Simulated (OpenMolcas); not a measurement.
# Multiconfigurational calculation, with input and output: V⁴⁺

V⁴⁺, among 6 point charges of −1 e at 1.88 Å, octahedron (Oh), whose field is part of the energies. Computed at this level: state-averaged CASSCF, active space 1 electron in the shell 3d, basis ANO-RCC-VDZP, DKH2 scalar Hamiltonian, spin-orbit coupling by RASSI with atomic mean-field integrals (OpenMolcas).

**Input file**
```
&GATEWAY
Coord
1

V 0.0 0.0 0.0
Basis=ANO-RCC-VDZP
Group=XYZ
NoMove
AngMom=0.0 0.0 0.0
AMFI
XField
3 Angstrom 0
1.880000 0.000000 0.000000 -1.000000
0.000000 1.880000 0.000000 -1.000000
0.000000 0.000000 1.880000 -1.000000
&SEWARD
&RASSCF
FileOrb=start.orb
Symmetry=1
Spin=2
nActEl=1 0 0
Inactive=3 6
Ras2=5 0
CIRoot=5 5 1
SDav=5
CIMx=300
Iter=120 100
PrWF=0.3
OrbListing=Nothing
MaxOrb=0
>>> COPY $Project.JobIph JOB001
&RASSI
NrOfJobIphs=1 5
1 2 3 4 5
IphNames
JOB001
EJob
SpinOrbit
DIPRint=1.0
SOCoupling=1000.0
Subsets=2
Property=9
'ANGMOM' 1 'ANGMOM' 2 'ANGMOM' 3 'MLTPL  1' 1 'MLTPL  1' 2 'MLTPL  1' 3
'AMFI' 1 'AMFI' 2 'AMFI' 3
SOProperty=3
'ANGMOM' 1 'ANGMOM' 2 'ANGMOM' 3
```

The file start.orb holds starting orbitals from an earlier step. A driver script formed the levels outside the program, from RASSI's spin-orbit matrix and the active-space energies, averaged over the components of each term or state.

Hardware: 1 thread of Arm Neoverse V2, 24 GiB of memory available, shared host.

Run as:
```bash
OMP_NUM_THREADS=1 MOLCAS_MEM=1689 MOLCAS_PROJECT=a pymolcas a.inp > a.log  # once for each step of the input, in one work folder
```

**Output (extracts)**
```
--- SEWARD ---
Basis set label: V.ANO-RCC...5S4P2D1F.

      Electronic valence basis set:
      ------------------
      Associated Effective Charge  23.000000 au
      Associated Actual Charge     23.000000 au
      Nuclear Model: Point charge

      Shell  nPrim  nBasis  Cartesian Spherical Contaminant
         s      21       5        X
         p      15       4        X
         d      10       2                 X
         f       6       1                 X
                  Relativistic Douglas-Kroll-Hess integrals:
                    - DKH order of Hamiltonian: 2
                    - DKH order of Properties : 0
                  Atomic mean-field integrals
--- RASSCF ---
Wave function specifications:
      -----------------------------

      Number of closed shell electrons          18
      Number of electrons in active shells       1
      Max number of holes in RAS1 space          0
      Max nr of electrons in RAS3 space          0
      Number of inactive orbitals                9
      Number of active orbitals                  5
      Number of secondary orbitals              20
      Spin quantum number                      0.5
      State symmetry                             1
Orbital specifications:
      -----------------------

      Symmetry species                           1   2
                                                ag  au
      Frozen orbitals                            0   0
      Inactive orbitals                          3   6
      Active orbitals                            5   0
      RAS1 orbitals                              0   0
      RAS2 orbitals                              5   0
      RAS3 orbitals                              0   0
      Secondary orbitals                         7  13
      Deleted orbitals                           0   0
      Number of basis functions                 15  19
      Number of CSFs                             5
      Number of root(s) required                 5
      Iter CI   SX   CI       RASSCF       Energy    max ROT     max BLB   max BLB  Level Ln srch  Step   QN
          iter iter root      energy       change     param      element    value   shift minimum  type update
 Nr of preliminary CI iterations:   1
        1   1    5    0  -951.16943082    0.00E+00  -3.45E-01*   6  12 2 -5.28E-01*  0.01   0.00    SX    NO
        2   1    4    0  -951.43783339   -2.68E-01* -4.93E-02    4  10 2  8.29E-02*  0.16   0.00    SX    NO
        3   1    4    0  -951.44188226   -4.05E-03*  1.63E-02    6  12 2 -8.57E-03*  0.13   0.00    SX    NO
        4   1    4    0  -951.44208243   -2.00E-04*  4.39E-03    4  10 2  3.04E-03*  0.14   0.00    SX    NO
        5   1    4    0  -951.44209619   -1.38E-05* -9.44E-04    6  12 2 -7.23E-04*  0.13   0.79    QN   YES
        6   1    3    0  -951.44209723   -1.05E-06*  1.04E-05    6   9 2  1.54E-05   0.14   1.00    QN   YES
        7   1    2    0  -951.44209723   -2.15E-10  -1.52E-06    5   8 2  1.86E-06   0.14   1.06    QN   YES
      Convergence after  7 iterations
        8   1    2    0  -951.44209723   -4.66E-12  -1.52E-06    6   9 2 -8.35E-08   0.14   1.06    QN   YES
      Natural orbitals and occupation numbers for root  1
      sym 1:   1.000000  -0.000000   0.000000  -0.000000   0.000000
      Natural orbitals and occupation numbers for root  2
      sym 1:   0.000000  -0.000000   0.000000   0.000000   1.000000
      Natural orbitals and occupation numbers for root  3
      sym 1:   0.000000   1.000000   0.000000   0.000000   0.000000
::    RASSCF root number  1 Total energy:   -951.44713038
::    RASSCF root number  2 Total energy:   -951.44713038
::    RASSCF root number  3 Total energy:   -951.44713038
::    RASSCF root number  4 Total energy:   -951.43454752
::    RASSCF root number  5 Total energy:   -951.43454752
--- RASSI ---
SPIN-FREE ENERGIES:
  (Shifted by EMIN (a.u.) =       -951.4471303793)

 SF State       Relative EMIN(au)   Rel lowest level(eV)    D:o, cm**(-1)      L_eff

     1             0.0000000000        0.0000000000              0.0000         2.0
     2             0.0000000000        0.0000000000              0.0000         2.0
     3             0.0000000000        0.0000000000              0.0000         2.0
     4             0.0125828630        0.3423971465           2761.6192         2.0
     5             0.0125828630        0.3423971465           2761.6192         2.0
     Dipole printing threshold changed to   1.00000000E+00
Eigenvalues of complex Hamiltonian:
   -----------------------------------
  (Shifted by EMIN (a.u.) =       -951.4471303793)

 SO State       Relative EMIN(au)   Rel lowest level(eV)    D:o, cm**(-1)     J-value

     1            -0.0006705028        0.0000000000              0.0000         1.6
     2            -0.0006705028        0.0000000000              0.0000         1.5
     3            -0.0006705028        0.0000000000              0.0000         1.3
     4            -0.0006705028        0.0000000000              0.0000         1.3
     5             0.0010748928        0.0474946353            383.0701         2.0
     6             0.0010748928        0.0474946353            383.0701         2.0
     7             0.0127159194        0.3642631061           2937.9801         2.2
     8             0.0127159194        0.3642631061           2937.9801         2.2
     9             0.0127159194        0.3642631061           2937.9801         1.2
    10             0.0127159194        0.3642631061           2937.9801         1.2
Weights of the five most important spin-orbit-free states for each spin-orbit state.

 SO State  Total energy (au)           Spin-free states, spin, and weights
 -------------------------------------------------------------------------------------------------------
    1        -0.000671       3 0.5  0.6593    1 0.5  0.1748    2 0.5  0.1559    5 0.5  0.0073    4 0.5  0.0026
    2        -0.000671       2 0.5  0.6078    1 0.5  0.2515    3 0.5  0.1307    5 0.5  0.0062    4 0.5  0.0038
    3        -0.000671       1 0.5  0.4625    3 0.5  0.4293    2 0.5  0.0983    4 0.5  0.0070    5 0.5  0.0030
    4        -0.000671       2 0.5  0.4580    1 0.5  0.4313    3 0.5  0.1008    4 0.5  0.0065    5 0.5  0.0034
    5         0.001075       1 0.5  0.3333    3 0.5  0.3333    2 0.5  0.3333    4 0.5  0.0000    5 0.5  0.0000
    6         0.001075       1 0.5  0.3333    2 0.5  0.3333    3 0.5  0.3333    4 0.5  0.0000    5 0.5  0.0000
    7         0.012716       5 0.5  0.9901    3 0.5  0.0050    2 0.5  0.0050    4 0.5  0.0000    1 0.5  0.0000
    8         0.012716       5 0.5  0.9901    3 0.5  0.0050    2 0.5  0.0050    4 0.5  0.0000    1 0.5  0.0000
    9         0.012716       4 0.5  0.9901    1 0.5  0.0066    2 0.5  0.0017    3 0.5  0.0017    5 0.5  0.0000
   10         0.012716       4 0.5  0.9901    1 0.5  0.0066    2 0.5  0.0017    3 0.5  0.0017    5 0.5  0.0000
 -------------------------------------------------------------------------------------------------------
```

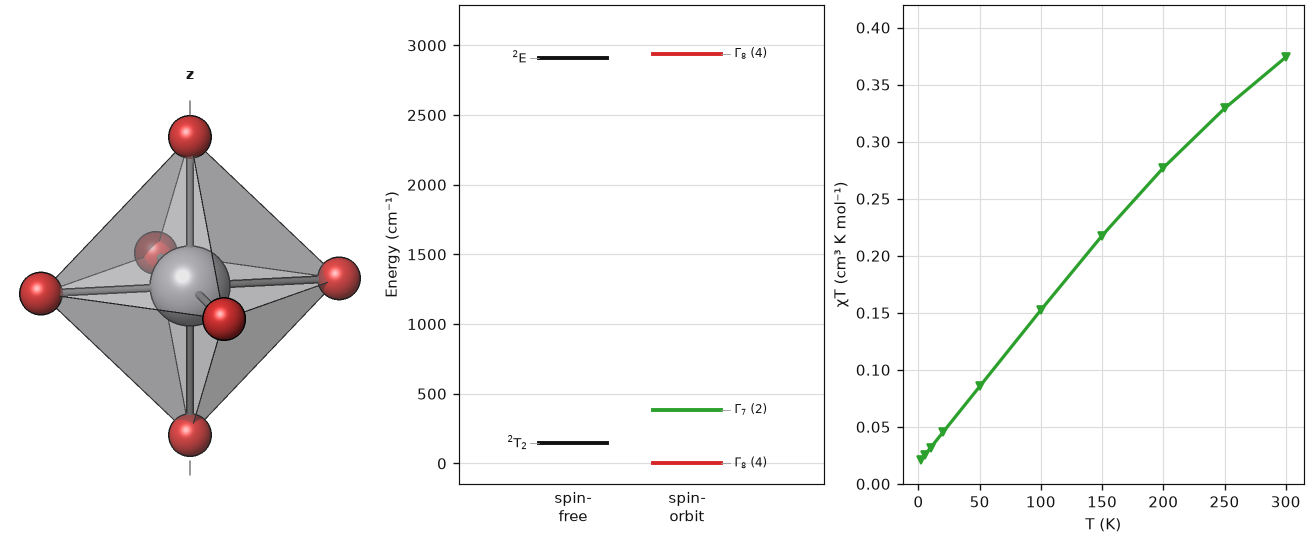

Figure 1. V⁴⁺ (3d) among 6 point charges of −1 e at 1.88 Å, arranged as: octahedron (Oh), with its levels and susceptibility. Labels give the representation in O, Td, D4 or D3 as the site allows (double group for half-integer spin) where it could be assigned and, in brackets, the degeneracy; spin-free states, where drawn, share the zero of the spin-orbit levels. Powder susceptibility by Van Vleck's formula. The ground level is Γ₈, 4-fold degenerate, 100 % from states of spin multiplicity 2. The next level lies at 383 cm⁻¹ (Γ₇). The lowest spin-free state is ²T₂, from the free-ion D term; of the same spin there follows at 2,760 cm⁻¹ (²E) above it. A ligand-field fit to the spin-free states gives |10Dq| = 2,760 cm⁻¹. χT is 0.0211 cm³ K mol⁻¹ at 2 K and 0.374 at 300 K, an effective moment of 1.73 μB.

**Summary**

- outcome: converged
- energy of the lowest spin-free term: −951.44713 hartree
- energy of the lowest spin-orbit level: −951.44780 hartree
- largest spread among components of a term: 0.0 cm⁻¹
- wall time: 1.4 s

**Notes**

Caveats: point charges lack covalency, field too small at true ligand charges.
